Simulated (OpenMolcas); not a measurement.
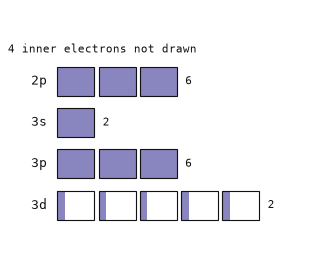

**Figure 1.** The outer shells of the leading configuration of the lowest level: a box for each of the 2l + 1 orbitals, shaded by the share of the shell that is filled, with the electron count at the right.

## Ti²⁺: multiconfigurational calculation

System: Ti²⁺, among 4 point charges of −2 e at 2.33 Å, square (D4h), whose field is part of the energies.
Method: state-averaged SS-CASPT2, IPEA shift 0.25, imaginary shift 0.1 hartree, closed shells 3s 3p correlated, active space 2 electrons in the shell 3d, basis ANO-RCC-VDZP, DKH2 scalar Hamiltonian, spin-orbit coupling by RASSI with atomic mean-field integrals (OpenMolcas).

Summary:

| quantity | value |
| --- | --- |
| outcome | converged |
| energy of the lowest spin-free term | −855.99907 hartree |
| energy of the lowest spin-orbit level | −855.99940 hartree |
| CASPT2 correlation energy | −0.2431 hartree |
| largest spread among components of a term | 0.0 cm⁻¹ |
| lowest reference weight | 0.916 |
| hardware | 1 thread of Arm Neoverse V2, 24 GiB of memory available, shared host |
| wall time | 1.4 s |

Notes:

Caveats: point charges lack covalency, field too small at true ligand charges.

Input file:
```
&GATEWAY
Coord
1

Ti 0.0 0.0 0.0
Basis=ANO-RCC-VDZP
Group=XYZ
NoMove
AngMom=0.0 0.0 0.0
AMFI
XField
2 Angstrom 0
2.330000 0.000000 0.000000 -2.000000
0.000000 2.330000 0.000000 -2.000000
&SEWARD
&RASSCF
FileOrb=start.orb
Symmetry=1
Spin=3
nActEl=2 0 0
Inactive=3 6
Ras2=5 0
CIRoot=10 10 1
SDav=10
CIMx=300
Iter=120 100
PrWF=0.3
OrbListing=Nothing
MaxOrb=0
>>> COPY $Project.JobIph JOB001
&RASSCF
FileOrb=start.orb
Symmetry=1
Spin=1
nActEl=2 0 0
Inactive=3 6
Ras2=5 0
CIRoot=15 15 1
SDav=15
CIMx=300
Iter=120 100
PrWF=0.3
OrbListing=Nothing
MaxOrb=0
>>> COPY $Project.JobIph JOB002
&RASSI
NrOfJobIphs=2 10 15
1 2 3 4 5 6 7 8 9 10
1 2 3 4 5 6 7 8 9 10 11 12 13 14 15
IphNames
JOB001
JOB002
EJob
SpinOrbit
DIPRint=1.0
SOCoupling=1000.0
Subsets=2
Property=9
'ANGMOM' 1 'ANGMOM' 2 'ANGMOM' 3 'MLTPL  1' 1 'MLTPL  1' 2 'MLTPL  1' 3
'AMFI' 1 'AMFI' 2 'AMFI' 3
SOProperty=3
'ANGMOM' 1 'ANGMOM' 2 'ANGMOM' 3
>>> COPY JOB001 $Project.JobIph
&CASPT2
Multistate=10 1 2 3 4 5 6 7 8 9 10
NoMult
Frozen=2 3
IPEA=0.25
Imaginary=0.1
MaxIter=60
WThr=0.0 0.3 0.05
PrWF=0.5
NoMix
>>> COPY JOB002 $Project.JobIph
&CASPT2
Multistate=15 1 2 3 4 5 6 7 8 9 10 11 12 13 14 15
NoMult
Frozen=2 3
IPEA=0.25
Imaginary=0.1
MaxIter=60
WThr=0.0 0.3 0.05
PrWF=0.5
NoMix
```

The file start.orb holds starting orbitals from an earlier step. A driver script formed the levels outside the program, from RASSI's spin-orbit matrix and the CASPT2 energies (for multi-state variants, the effective Hamiltonian), averaged over the components of each term or state. The log and the time are those of the CASPT2 step.

Run as:
```bash
OMP_NUM_THREADS=1 MOLCAS_MEM=1689 MOLCAS_PROJECT=a pymolcas a.inp > a.log  # once for each step of the input, in one work folder
```

Log (extracts):
```
--- CASPT2 ---
Orbital specifications:
      -----------------------

      Symmetry species                           1   2
                                                ag  au
      Frozen orbitals                            2   3
      Inactive orbitals                          1   3
      Active orbitals                            5   0
      Secondary orbitals                         7  13
      Deleted orbitals                           0   0
      Number of basis functions                 15  19
Type of calculation                        SS-CASPT2
      Fock operator                              state-specific
      IPEA shift                                 0.25
      Real shift                                 0.00
      Imaginary shift                            0.10
      The input orbitals will be transformed to quasi-canonical
Reference energy:        -855.7559554476
      E2 (Non-variational):      -0.2429192757
      Shift correction:          -0.0001933670
      E2 (Variational):          -0.2431126428
      Total energy:            -855.9990680904
      Residual norm:              0.0000004413
      Reference weight:           0.94726
      Contributions to the CASPT2 correlation energy
      Active & Virtual Only:         -0.0105244428
      One Inactive Excited:          -0.0746848162
      Two Inactive Excited:          -0.1577100167
Reference energy:        -855.7559554476
      E2 (Non-variational):      -0.2429192606
      Shift correction:          -0.0001933667
      E2 (Variational):          -0.2431126273
      Total energy:            -855.9990680749
      Residual norm:              0.0000004413
      Reference weight:           0.94726
      Contributions to the CASPT2 correlation energy
      Active & Virtual Only:         -0.0105244358
      One Inactive Excited:          -0.0746848081
      Two Inactive Excited:          -0.1577100167
::    CASPT2 Root  1     Total energy:   -855.99906809
::    CASPT2 Root  2     Total energy:   -855.99906807
::    CASPT2 Root  3     Total energy:   -855.97592731
::    CASPT2 Root  4     Total energy:   -855.96429612
::    CASPT2 Root  5     Total energy:   -855.95334006
::    CASPT2 Root  6     Total energy:   -855.92462602
::    CASPT2 Root  7     Total energy:   -855.92462601
::    CASPT2 Root  8     Total energy:   -855.89135699
::    CASPT2 Root  9     Total energy:   -855.89135698
::    CASPT2 Root 10     Total energy:   -855.81662256
--- CASPT2 ---
Orbital specifications:
      -----------------------

      Symmetry species                           1   2
                                                ag  au
      Frozen orbitals                            2   3
      Inactive orbitals                          1   3
      Active orbitals                            5   0
      Secondary orbitals                         7  13
      Deleted orbitals                           0   0
      Number of basis functions                 15  19
Type of calculation                        SS-CASPT2
      Fock operator                              state-specific
      IPEA shift                                 0.25
      Real shift                                 0.00
      Imaginary shift                            0.10
      The input orbitals will be transformed to quasi-canonical
Reference energy:        -855.7302255172
      E2 (Non-variational):      -0.2584004267
      Shift correction:          -0.0003436118
      E2 (Variational):          -0.2587440385
      Total energy:            -855.9889695557
      Residual norm:              0.0000001003
      Reference weight:           0.93762
      Contributions to the CASPT2 correlation energy
      Active & Virtual Only:         -0.0219508332
      One Inactive Excited:          -0.0738464951
      Two Inactive Excited:          -0.1626030984
Reference energy:        -855.7153312581
      E2 (Non-variational):      -0.2524988901
      Shift correction:          -0.0002730935
      E2 (Variational):          -0.2527719836
      Total energy:            -855.9681032418
      Residual norm:              0.0000003876
      Reference weight:           0.94046
      Contributions to the CASPT2 correlation energy
      Active & Virtual Only:         -0.0174783658
      One Inactive Excited:          -0.0771346128
      Two Inactive Excited:          -0.1578859115
::    CASPT2 Root  1     Total energy:   -855.98896956
::    CASPT2 Root  2     Total energy:   -855.96810324
::    CASPT2 Root  3     Total energy:   -855.96810326
::    CASPT2 Root  4     Total energy:   -855.95074109
::    CASPT2 Root  5     Total energy:   -855.93479922
::    CASPT2 Root  6     Total energy:   -855.91623483
::    CASPT2 Root  7     Total energy:   -855.91076083
::    CASPT2 Root  8     Total energy:   -855.90266853
::    CASPT2 Root  9     Total energy:   -855.88296075
::    CASPT2 Root 10     Total energy:   -855.88296074
::    CASPT2 Root 11     Total energy:   -855.84524581
::    CASPT2 Root 12     Total energy:   -855.84524582
::    CASPT2 Root 13     Total energy:   -855.80225359
::    CASPT2 Root 14     Total energy:   -855.78827983
::    CASPT2 Root 15     Total energy:   -855.73648867
```

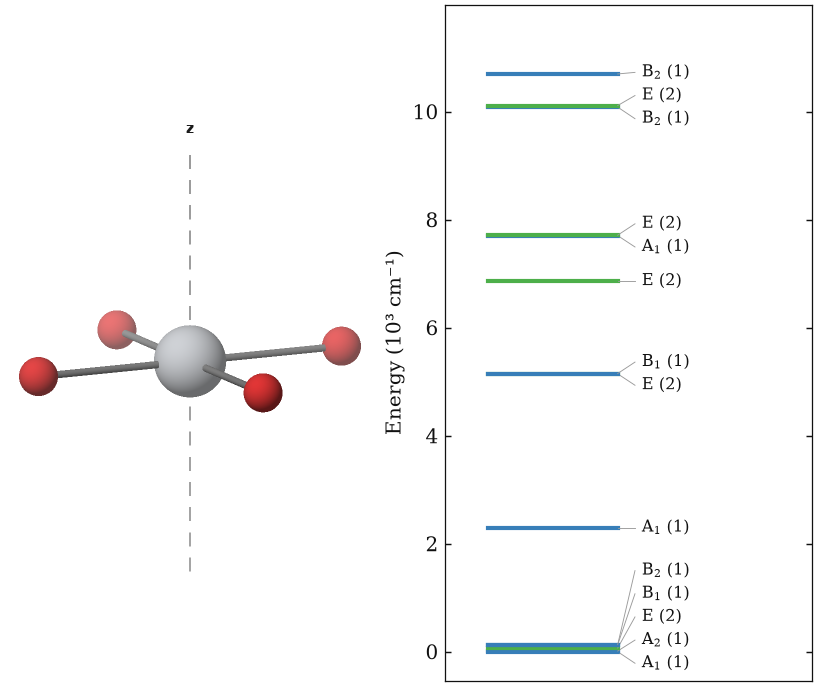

**Figure 2.** Ti²⁺ (3d²) among 4 point charges of −2 e at 2.33 Å, arranged as: square (D4h), with its levels. Labels give the representation in O, Td, D4 or D3 as the site allows (double group for half-integer spin) where it could be assigned and, in brackets, the degeneracy; spin-free states, where drawn, share the zero of the spin-orbit levels. The ground level is A₁, non-degenerate, 100 % from states of spin multiplicity 3. The next level lies at 12 cm⁻¹ (A₂).
